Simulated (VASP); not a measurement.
# Bands of Au along high-symmetry lines

Gold (Au) in the cubic space group Fm3̄m; a = 4.122 Å. The plot shows bands computed with rev-vdW-DF2 in VASP (11 × 11 × 11 k-points). Zero is the Fermi level.

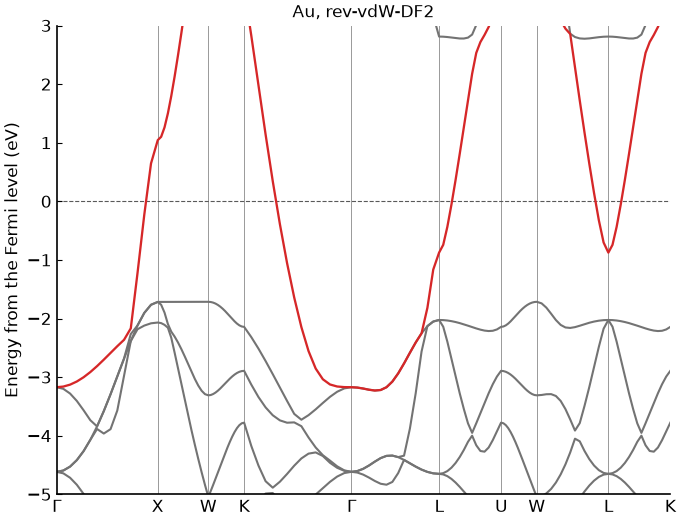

There is no gap: one band passes through the Fermi level on the path. It runs from −3.23 eV between Γ and L (about 27 % of the way from Γ) to 4.50 eV between W and X (about 20 % of the way from W). Spin–orbit coupling is left out; with Au in the crystal it would split and shift some of these bands, gaps included.

Run time: 11 s on 2 MPI ranks of Intel Xeon 6975P-C (Granite Rapids), shared host (VASP, SCF and bands, rev-vdW-DF2, Au, 1 atom, k-mesh 11×11×11, cutoff 400 eV).
